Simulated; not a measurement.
# C₉H₂₁Ga: single points with varied inputs

Aim: run C₉H₂₁Ga under a spread of inputs, and see what each costs and gives.

Computed with an electronic-structure code, Gaussian basis. Level: the settings change from run to run.

## (1) The geometry

An earlier PBE0-D4 in a triple-zeta def2 set relaxation fixed the geometry.

SMILES `C[CH](C)[Ga]([CH](C)C)[CH](C)C`, 31 atoms, charge 0, spin multiplicity 1.

Atoms are counted from 1 here; the program's logs count them from 0.

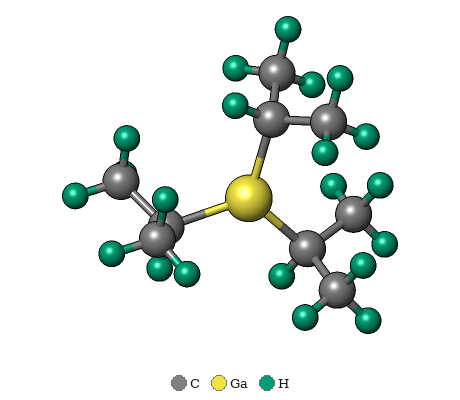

The structure; carbon grey, gallium yellow, hydrogen teal.

## (2) wB97M-V/def2-SVPD

Options: charge -1, multiplicity 2, high accuracy.

The input, in.yaml:

```yaml
crystal:
  periodic: [false, false, false]
  atoms:
    - {symbol: C, position_ang: [-2.087741, -1.091064, 1.316223]}
    - {symbol: C, position_ang: [-0.611503, -0.715487, 1.430214]}
    - {symbol: C, position_ang: [-0.391056, 0.292478, 2.553269]}
    - {symbol: Ga, position_ang: [0.081122, -0.064774, -0.331398]}
    - {symbol: C, position_ang: [-0.376586, 1.754983, -1.021267]}
    - {symbol: C, position_ang: [0.702746, 2.731429, -0.550873]}
    - {symbol: C, position_ang: [-1.764133, 2.251594, -0.637516]}
    - {symbol: C, position_ang: [1.316325, -1.266957, -1.344121]}
    - {symbol: C, position_ang: [0.670691, -2.629339, -1.577455]}
    - {symbol: C, position_ang: [2.632103, -1.417832, -0.584843]}
    - {symbol: H, position_ang: [-2.266358, -1.860337, 0.558260]}
    - {symbol: H, position_ang: [-2.471447, -1.481832, 2.267594]}
    - {symbol: H, position_ang: [-2.705690, -0.225636, 1.056551]}
    - {symbol: H, position_ang: [-0.048752, -1.625823, 1.670661]}
    - {symbol: H, position_ang: [-0.911679, 1.235191, 2.358296]}
    - {symbol: H, position_ang: [-0.771803, -0.089044, 3.509738]}
    - {symbol: H, position_ang: [0.666929, 0.530036, 2.699501]}
    - {symbol: H, position_ang: [-0.317499, 1.693303, -2.114867]}
    - {symbol: H, position_ang: [0.715177, 2.825127, 0.540356]}
    - {symbol: H, position_ang: [1.706772, 2.430017, -0.866264]}
    - {symbol: H, position_ang: [0.528098, 3.737970, -0.951978]}
    - {symbol: H, position_ang: [-1.951452, 3.256648, -1.037545]}
    - {symbol: H, position_ang: [-2.558069, 1.600319, -1.013540]}
    - {symbol: H, position_ang: [-1.884024, 2.314732, 0.448248]}
    - {symbol: H, position_ang: [1.525966, -0.806259, -2.316142]}
    - {symbol: H, position_ang: [0.401849, -3.112846, -0.632030]}
    - {symbol: H, position_ang: [-0.240072, -2.563375, -2.180623]}
    - {symbol: H, position_ang: [1.354816, -3.310946, -2.099462]}
    - {symbol: H, position_ang: [2.473448, -1.834176, 0.416034]}
    - {symbol: H, position_ang: [3.157471, -0.465465, -0.463173]}
    - {symbol: H, position_ang: [3.316454, -2.099732, -1.106150]}
basis:
  gaussian: {orbitals: def2-SVPD}
total_charge: -1
magnetization: {spin_polarized: true, initial_magnetization: 1}
hamiltonian: {xc: {name: wB97M-V}}
accuracy: high
output: {forces: true}
```

Command:

```bash
$ dft run in.yaml --threads 11 --pin off --events-out ev --progress --plain --max-ram 120832MiB --backend cuda --devices 0, --max-vram 75GiB
```

Output, shortened:

```text
Functional definition: wB97M-V
  name "wB97M-V"
  cite "Mardirossian & Head-Gordon, J. Chem. Phys. 144, 214110 (2016) doi:10.1063/1.4952647"
  cite "Becke, J. Chem. Phys. 107, 8554 (1997) doi:10.1063/1.475007"
  cite "Vydrov & Van Voorhis, J. Chem. Phys. 133, 244103 (2010) doi:10.1063/1.3521275"
  # Of w^i u^j: cxij and so on, Table III.
[...]
  gx(w, u) = 1 - cx + cx01*u + cx10*w
  gss(w, u) = css00 + css04*u^4 + css10*w + css20*w^2 + css43*w^4*u^3
  gos(w, u) = cos00 + cos10*w + (cos20 + cos21*u)*w^2 + (cos60 + cos61*u)*w^6
[...]
      + integral(e_c_pw_mod_opposite_spin*gos(b97_w_opposite, b97_u_opposite)) + vv10(b, c)
7752 factors; integrals over basis functions are off by at most 1.5e-8 eV
1131 factors; integrals over basis functions are off by at most 2.7e-9 eV
[...]
mean field -62031.18189026 eV, -2279.6038882218 hartree, gradient 3.9e-8 eV, S^2 0.753393; 4 other end points of the search recorded, 0 dependent functions left out
[...]
reference -62031.18189939 eV, -2279.6038885572 hartree; 54, 53 occupied and 332, 333 virtual orbitals, 7752 factors
Total energy: -62031.18189939 eV, -2279.6038885572 hartree
Atom 0 at    -2.087741    -1.091064     1.316223 Å, force     0.023834    -0.148865     0.184739 eV/Å
Atom 1 at    -0.611503    -0.715487     1.430214 Å, force     0.006121     0.262150    -0.297542 eV/Å
Atom 2 at    -0.391056     0.292478     2.553269 Å, force    -0.000544    -0.167704     0.123163 eV/Å
[...]
Atom 15 at    -0.771803    -0.089044     3.509738 Å, force    -0.178461    -0.056090     0.374167 eV/Å
Atom 16 at     0.666929     0.530036     2.699501 Å, force     0.164557     0.021356    -0.060873 eV/Å
Atom 17 at    -0.317499     1.693303    -2.114867 Å, force    -0.017973    -0.011154    -0.196527 eV/Å
Atom 18 at     0.715177     2.825127     0.540356 Å, force     0.012762    -0.056479     0.219032 eV/Å
Atom 19 at     1.706772     2.430017    -0.866264 Å, force     0.087409    -0.106513    -0.014054 eV/Å
Atom 20 at     0.528098     3.737970    -0.951978 Å, force    -0.027482     0.533087    -0.153096 eV/Å
Atom 21 at    -1.951452     3.256648    -1.037545 Å, force    -0.073632     0.360629    -0.064448 eV/Å
Atom 22 at    -2.558069     1.600319    -1.013540 Å, force    -0.058205    -0.173959    -0.059211 eV/Å
Atom 23 at    -1.884024     2.314732     0.448248 Å, force    -0.007805     0.002232     0.252950 eV/Å
Atom 24 at     1.525966    -0.806259    -2.316142 Å, force     0.040344     0.106607    -0.221730 eV/Å
Atom 25 at     0.401849    -3.112846    -0.632030 Å, force    -0.081739    -0.060954     0.211757 eV/Å
Atom 26 at    -0.240072    -2.563375    -2.180623 Å, force    -0.104349     0.103865     0.005799 eV/Å
Atom 27 at     1.354816    -3.310946    -2.099462 Å, force     0.284537    -0.335938    -0.157620 eV/Å
Atom 28 at     2.473448    -1.834176     0.416034 Å, force    -0.072167    -0.042131     0.213848 eV/Å
Atom 29 at     3.157471    -0.465465    -0.463173 Å, force    -0.009675     0.143672     0.033738 eV/Å
Atom 30 at     3.316454    -2.099732    -1.106150 Å, force     0.337890    -0.323061    -0.145652 eV/Å
Dipole moment:     0.146371     0.106412     0.171975 e Å
```

It took 21 s on 1 × H100 with 11 threads of AMD EPYC 7R13, shared host; peak host memory 3.5 GiB.

Largest force 0.788 eV/Å, ⟨S²⟩ 0.753.

## (3) PBE/def2-mTZVPP

This run has density fitting with def2-universal-jkfit, a point charge of 1.00 e beside it, D3(BJ) with three-body dispersion.

in.yaml: that of step 2 with these lines changed.

```diff
@@ -35,7 +35,4 @@
 basis:
-  gaussian: {orbitals: def2-SVPD}
-total_charge: -1
-magnetization: {spin_polarized: true, initial_magnetization: 1}
-hamiltonian: {xc: {name: wB97M-V}}
-accuracy: high
+  gaussian: {orbitals: def2-mTZVPP, fitting: {mean_field: def2-universal-jkfit}, point_charges: [{charge: 1.00, position_ang: [7.911, 0.446, -0.697]}]}
+hamiltonian: {xc: {name: PBE}, dispersion: d3bjatm}
 output: {forces: true}
```

The command is unchanged.

Output, shortened:

```text
Functional definition: PBE
  name "PBE"
  cite "Perdew, Burke & Ernzerhof, Phys. Rev. Lett. 77, 3865 (1996) doi:10.1103/PhysRevLett.77.3865"
  parent pbe
[...]
1319 factors; integrals over basis functions are off by at most 2.1e-1 eV
[...]
mean field -62034.90926608 eV, -2279.7408667567 hartree, gradient 7.5e-5 eV, S^2 0.000000; 0 other end points of the search recorded, 0 dependent functions left out
[...]
reference -62034.90932342 eV, -2279.7408688638 hartree; 53, 53 occupied and 259, 259 virtual orbitals, 1319 factors
Total energy: -62035.71013528 eV, -2279.7702981570 hartree
Atom 0 at    -2.087741    -1.091064     1.316223 Å, force    -0.018409    -0.007686    -0.059335 eV/Å
Atom 1 at    -0.611503    -0.715487     1.430214 Å, force     0.061481    -0.040440     0.001374 eV/Å
Atom 2 at    -0.391056     0.292478     2.553269 Å, force     0.024811     0.027911    -0.009628 eV/Å
[...]
Atom 21 at    -1.951452     3.256648    -1.037545 Å, force    -0.043487     0.213414    -0.090413 eV/Å
Atom 22 at    -2.558069     1.600319    -1.013540 Å, force    -0.176027    -0.138122    -0.078391 eV/Å
Atom 23 at    -1.884024     2.314732     0.448248 Å, force    -0.036893     0.014270     0.249593 eV/Å
Atom 24 at     1.525966    -0.806259    -2.316142 Å, force     0.049436     0.106366    -0.229347 eV/Å
Atom 25 at     0.401849    -3.112846    -0.632030 Å, force    -0.074611    -0.111297     0.207310 eV/Å
Atom 26 at    -0.240072    -2.563375    -2.180623 Å, force    -0.184905     0.011895    -0.124407 eV/Å
Atom 27 at     1.354816    -3.310946    -2.099462 Å, force     0.140532    -0.171682    -0.134700 eV/Å
Atom 28 at     2.473448    -1.834176     0.416034 Å, force    -0.027696    -0.094875     0.233874 eV/Å
Atom 29 at     3.157471    -0.465465    -0.463173 Å, force     0.110350     0.314937     0.055163 eV/Å
Atom 30 at     3.316454    -2.099732    -1.106150 Å, force     0.187081    -0.233928    -0.145509 eV/Å
Dipole moment:    -0.290807    -0.011396    -0.014405 e Å
```

Run time: 1.4 s. Hardware: 1 × H100 with 11 threads of AMD EPYC 7R13, shared host.

Largest force 0.338 eV/Å, dipole 1.40 D.

## (4) B97M-V/cc-pVTZ-DK

Set apart from the defaults: a grid of angular degree 23.

in.yaml: that of step 3 with these lines changed.

```diff
@@ -35,4 +35,3 @@
 basis:
-  gaussian: {orbitals: def2-mTZVPP, fitting: {mean_field: def2-universal-jkfit}, point_charges: [{charge: 1.00, position_ang: [7.911, 0.446, -0.697]}]}
-hamiltonian: {xc: {name: PBE}, dispersion: d3bjatm}
-output: {forces: true}
+  gaussian: {orbitals: cc-pVTZ-DK, final_grid: {core_spheres: 8, valence_spheres: 7, degree: 23}}
+hamiltonian: {xc: {name: B97M-V}}
```

Launched as before.

Output, shortened:

```text
Functional definition: B97M-V
  name "B97M-V"
  cite "Mardirossian & Head-Gordon, J. Chem. Phys. 142, 074111 (2015) doi:10.1063/1.4907719"
  cite "Becke, J. Chem. Phys. 107, 8554 (1997) doi:10.1063/1.475007"
  cite "Vydrov & Van Voorhis, J. Chem. Phys. 133, 244103 (2010) doi:10.1063/1.3521275"
  # Of w^i u^j: cxij and so on, Table III.
[...]
  gx(w, u) = cx00 + cx01*u + cx02*u^2 + (cx10 + cx11*u)*w
  gss(w, u) = css00 + css02*u^2 + css10*w + (css32*w^3 + css42*w^4)*u^2
  gos(w, u) = cos00 + cos01*u + cos03*u^3 + cos10*w + cos32*w^3*u^2
[...]
      + integral(e_c_pw_mod_opposite_spin*gos(b97_w_opposite, b97_u_opposite)) + vv10(b, c)
3115 factors; their error is unknown
[...]
mean field -62566.53598591 eV, -2299.2777883609 hartree, gradient 3.7e-5 eV, S^2 0.000000; 0 other end points of the search recorded, 0 dependent functions left out
reference -62566.53605000 eV, -2299.2777907161 hartree; 53, 53 occupied and 554, 554 virtual orbitals, 3115 factors
Total energy: -62566.53605000 eV, -2299.2777907161 hartree
Relativity: scalar
```

Run time: 2.9 s. Hardware: 1 × H100 with 11 threads of AMD EPYC 7R13, shared host.

## (5) B2PLYP/def2-mTZVPP

in.yaml: that of step 4 with these lines changed.

```diff
@@ -35,3 +35,4 @@
 basis:
-  gaussian: {orbitals: cc-pVTZ-DK, final_grid: {core_spheres: 8, valence_spheres: 7, degree: 23}}
-hamiltonian: {xc: {name: B97M-V}}
+  gaussian: {orbitals: def2-mTZVPP}
+hamiltonian: {xc: {name: B2PLYP}}
+output: {forces: true}
```

The command is unchanged.

Output, shortened:

```text
Functional definition: B2PLYP
  name "B2PLYP"
  cite "Grimme, J. Chem. Phys. 124, 034108 (2006) doi:10.1063/1.2148954"
  cite "Becke, Phys. Rev. A 38, 3098 (1988) doi:10.1103/PhysRevA.38.3098"
  cite "Lee, Yang & Parr, Phys. Rev. B 37, 785 (1988) doi:10.1103/PhysRevB.37.785"
[...]
2927 factors; integrals over basis functions are off by at most 1.3e-3 eV
[...]
mean field -62021.14554741 eV, -2279.2350594250 hartree, gradient 6.3e-6 eV, S^2 0.000000; 0 other end points of the search recorded, 0 dependent functions left out
18 core orbitals not correlated: weight in the atoms' cores, before any rotation towards them, 1.000 or more for the frozen orbitals, at most 0.000 for the correlated occupied ones
reference -62021.14579892 eV, -2279.2350686678 hartree; 35, 35 occupied and 259, 259 virtual orbitals, 2927 factors
second order -52.29724412 eV of doubles, -0.00000000 eV of singles
[...]
Atom 21 at    -1.951452     3.256648    -1.037545 Å, force     0.009224    -0.064376     0.018507 eV/Å
Atom 22 at    -2.558069     1.600319    -1.013540 Å, force     0.043186     0.036367     0.015245 eV/Å
Atom 23 at    -1.884024     2.314732     0.448248 Å, force     0.010732    -0.004599    -0.066653 eV/Å
Atom 24 at     1.525966    -0.806259    -2.316142 Å, force     0.006778    -0.050302     0.046077 eV/Å
Atom 25 at     0.401849    -3.112846    -0.632030 Å, force     0.017030     0.030827    -0.055333 eV/Å
Atom 26 at    -0.240072    -2.563375    -2.180623 Å, force     0.050740    -0.004972     0.027026 eV/Å
Atom 27 at     1.354816    -3.310946    -2.099462 Å, force    -0.045724     0.043709     0.024800 eV/Å
Atom 28 at     2.473448    -1.834176     0.416034 Å, force     0.008178     0.023597    -0.059560 eV/Å
Atom 29 at     3.157471    -0.465465    -0.463173 Å, force    -0.023649    -0.052529    -0.009472 eV/Å
Atom 30 at     3.316454    -2.099732    -1.106150 Å, force    -0.037078     0.048961     0.029820 eV/Å
Dipole moment:     0.012545    -0.000348    -0.050116 e Å
```

It took 3.8 s on 1 × H100 with 11 threads of AMD EPYC 7R13, shared host; peak host memory 2.2 GiB.

Largest force 0.314 eV/Å, dipole 0.25 D.

## (6) RPBE/def2-mTZVPP

This run has D3(BJ) with three-body dispersion.

in.yaml: that of step 5 with these lines changed.

```diff
@@ -36,3 +36,3 @@
   gaussian: {orbitals: def2-mTZVPP}
-hamiltonian: {xc: {name: B2PLYP}}
+hamiltonian: {xc: {name: RPBE}, dispersion: d3bjatm}
 output: {forces: true}
```

Same command.

Output, shortened:

```text
Functional definition: RPBE
  name "RPBE"
  cite "Hammer, Hansen & Nørskov, Phys. Rev. B 59, 7413 (1999) doi:10.1103/PhysRevB.59.7413"
  cite "Perdew, Burke & Ernzerhof, Phys. Rev. Lett. 77, 3865 (1996) doi:10.1103/PhysRevLett.77.3865"
[...]
3249 factors; their error is unknown
[...]
mean field -62055.16960415 eV, -2280.4854204479 hartree, gradient 5.2e-5 eV, S^2 0.000000; 0 other end points of the search recorded, 0 dependent functions left out
[...]
reference -62055.16966158 eV, -2280.4854225585 hartree; 53, 53 occupied and 259, 259 virtual orbitals, 3249 factors
Total energy: -62058.73679417 eV, -2280.6165122630 hartree
Atom 0 at    -2.087741    -1.091064     1.316223 Å, force    -0.066676     0.012184    -0.051819 eV/Å
Atom 1 at    -0.611503    -0.715487     1.430214 Å, force     0.101995    -0.084878    -0.026340 eV/Å
[...]
Atom 21 at    -1.951452     3.256648    -1.037545 Å, force    -0.033867     0.234426    -0.096800 eV/Å
Atom 22 at    -2.558069     1.600319    -1.013540 Å, force    -0.169047    -0.170483    -0.082899 eV/Å
Atom 23 at    -1.884024     2.314732     0.448248 Å, force    -0.004196    -0.004783     0.233573 eV/Å
Atom 24 at     1.525966    -0.806259    -2.316142 Å, force     0.035940     0.098630    -0.189173 eV/Å
Atom 25 at     0.401849    -3.112846    -0.632030 Å, force    -0.058622    -0.078833     0.221644 eV/Å
Atom 26 at    -0.240072    -2.563375    -2.180623 Å, force    -0.217185     0.034672    -0.133537 eV/Å
Atom 27 at     1.354816    -3.310946    -2.099462 Å, force     0.165097    -0.153025    -0.122267 eV/Å
Atom 28 at     2.473448    -1.834176     0.416034 Å, force    -0.065104    -0.084787     0.220492 eV/Å
Atom 29 at     3.157471    -0.465465    -0.463173 Å, force     0.103667     0.234686     0.028752 eV/Å
Atom 30 at     3.316454    -2.099732    -1.106150 Å, force     0.154794    -0.159600    -0.127824 eV/Å
Dipole moment:     0.015117     0.000129    -0.049696 e Å
```

It took 1.9 s on 1 × H100 with 11 threads of AMD EPYC 7R13, shared host.

Largest force 0.259 eV/Å, dipole 0.25 D.

## (7) PBE-QIDH/pcseg-2

Set apart from the defaults: charge -1, multiplicity 2.

in.yaml: that of step 6 with these lines changed.

```diff
@@ -35,4 +35,6 @@
 basis:
-  gaussian: {orbitals: def2-mTZVPP}
-hamiltonian: {xc: {name: RPBE}, dispersion: d3bjatm}
+  gaussian: {orbitals: pcseg-2}
+total_charge: -1
+magnetization: {spin_polarized: true, initial_magnetization: 1}
+hamiltonian: {xc: {name: PBE-QIDH}}
 output: {forces: true}
```

Launched as before.

Output, shortened:

```text
Functional definition: PBE-QIDH
  name "PBE-QIDH"
  cite "Brémond, Sancho-García, Pérez-Jiménez & Adamo, J. Chem. Phys. 141, 031101 (2014) doi:10.1063/1.4890314"
  cite "Perdew, Burke & Ernzerhof, Phys. Rev. Lett. 77, 3865 (1996) doi:10.1103/PhysRevLett.77.3865"
[...]
3517 factors; integrals over basis functions are off by at most 9.8e-4 eV
[...]
mean field -62008.92876984 eV, -2278.7861011302 hartree, gradient 7.9e-6 eV, S^2 0.757931; 3 other end points of the search recorded, 0 dependent functions left out
18 core orbitals not correlated: weight in the atoms' cores, before any rotation towards them, 1.000 or more for the frozen orbitals, at most 0.000 for the correlated occupied ones
reference -62008.92879844 eV, -2278.7861021810 hartree; 36, 35 occupied and 553, 554 virtual orbitals, 3517 factors
second order -54.90470080 eV of doubles, -0.00000000 eV of singles
[...]
Atom 21 at    -1.951452     3.256648    -1.037545 Å, force    -0.000296     0.015674     0.070271 eV/Å
Atom 22 at    -2.558069     1.600319    -1.013540 Å, force     0.233663     0.046637     0.070150 eV/Å
Atom 23 at    -1.884024     2.314732     0.448248 Å, force     0.041487    -0.029014    -0.148589 eV/Å
Atom 24 at     1.525966    -0.806259    -2.316142 Å, force    -0.038539    -0.062721     0.120993 eV/Å
Atom 25 at     0.401849    -3.112846    -0.632030 Å, force     0.015517     0.130781    -0.132355 eV/Å
Atom 26 at    -0.240072    -2.563375    -2.180623 Å, force     0.211439     0.094816     0.222379 eV/Å
Atom 27 at     1.354816    -3.310946    -2.099462 Å, force     0.056820    -0.098644     0.024678 eV/Å
Atom 28 at     2.473448    -1.834176     0.416034 Å, force    -0.027627     0.128225    -0.163924 eV/Å
Atom 29 at     3.157471    -0.465465    -0.463173 Å, force    -0.230885    -0.211341    -0.008747 eV/Å
Atom 30 at     3.316454    -2.099732    -1.106150 Å, force     0.099335    -0.103768     0.010964 eV/Å
Dipole moment:     0.076540     0.062918     0.129382 e Å
```

Run time: 15 s. Hardware: 1 × H100 with 11 threads of AMD EPYC 7R13, shared host; peak host memory 6.6 GiB.

Largest force 0.524 eV/Å, ⟨S²⟩ 0.758.

## (8) rPW86-PBE/ANO-RCC-VTZP

Options: charge +1, multiplicity 2, D3(BJ) with three-body dispersion.

in.yaml: that of step 7 with these lines changed.

```diff
@@ -35,6 +35,5 @@
 basis:
-  gaussian: {orbitals: pcseg-2}
-total_charge: -1
+  gaussian: {orbitals: ANO-RCC-VTZP}
+total_charge: 1
 magnetization: {spin_polarized: true, initial_magnetization: 1}
-hamiltonian: {xc: {name: PBE-QIDH}}
-output: {forces: true}
+hamiltonian: {xc: {name: rPW86-PBE}, dispersion: d3bjatm}
```

The command is unchanged.

Output:

```text
Functional definition: rPW86-PBE
  name "rPW86-PBE"
  cite "Murray, Lee & Langreth, J. Chem. Theory Comput. 5, 2754 (2009) doi:10.1021/ct900365q"
  cite "Perdew, Burke & Ernzerhof, Phys. Rev. Lett. 77, 3865 (1996) doi:10.1103/PhysRevLett.77.3865"
  parent pbe
  exchange = rpw86_x
  correlation = pbe_c
3586 factors; their error is unknown
mean field evaluation 1: about -62562.2218 eV, gradient 1.1e2 eV
mean field evaluation 2: about -62397.4720 eV, gradient 2.0e2 eV
mean field evaluation 4: about -62614.3104 eV, gradient 3.1e1 eV
mean field evaluation 8: about -62618.7850 eV, gradient 8.2e0 eV
mean field evaluation 16: about -62619.0710 eV, gradient 3.7e0 eV
mean field evaluation 32: about -62619.0913 eV, gradient 7.8e-6 eV
mean field evaluation 64: about -62619.0876 eV, gradient 1.8e-6 eV
mean field -62619.09134563 eV, -2301.2091622073 hartree, gradient 8.0e-6 eV, S^2 0.752479; 4 other end points of the search recorded, 0 dependent functions left out
reference -62619.09155318 eV, -2301.2091698346 hartree; 53, 52 occupied and 554, 555 virtual orbitals, 3586 factors
Total energy: -62619.91325660 eV, -2301.2393668785 hartree
Relativity: scalar
```

Wall time 31 s (1 × H100 with 11 threads of AMD EPYC 7R13, shared host); peak host memory 2.4 GiB.

⟨S²⟩ 0.752.

(Part 1 of 2 ends here.)
